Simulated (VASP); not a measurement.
# Ga: density of states

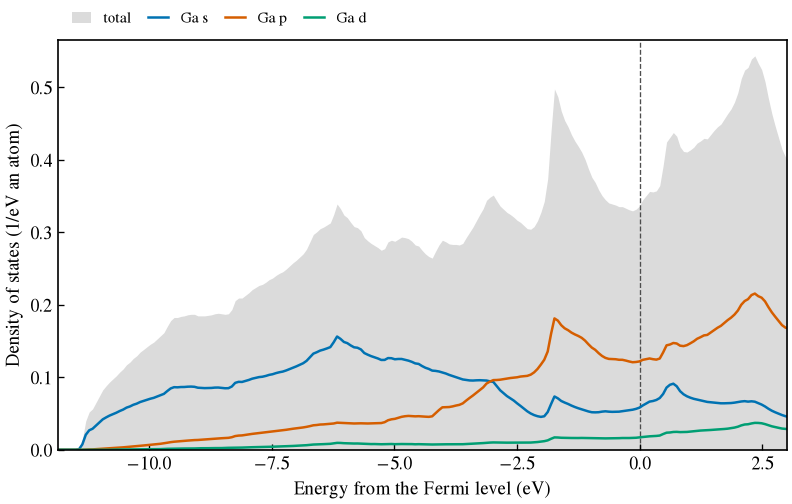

Ga, monoclinic, space group P2₁/m (No. 11), with a = 2.778 Å, b = 3.282 Å, c = 4.210 Å and β = 108.6°. Calculated in VASP with the LDA functional (13 × 10 × 9 k-points). The cell is a computed one from the Materials Project. Zero is the Fermi level.

The density of states at the Fermi level is 0.34 per eV and atom. The filled states reach without a break from zero down to about −11.4 eV and hold 3 electrons an atom; taken together they are a mix of Ga s (35 %) and Ga p (20 %). The uppermost eV alone is mainly Ga p (about 35 %). The run's other 10 electrons an atom lie deeper. The curves by orbital and the shares of the total count only what lies inside spheres round the atoms; the rest lies between them. Ga normally takes another structure (Cmce).

The underlying crystal structure is not the ambient form of Ga, or its cell was measured under non-ambient conditions.

Cost of the run (VASP, SCF and DOS, LDA, Ga, 2 atoms, k-mesh 13×10×9, cutoff 400 eV): 1.7 min of wall time on 2 MPI ranks of AMD EPYC 7R43 (Zen 3), shared host.
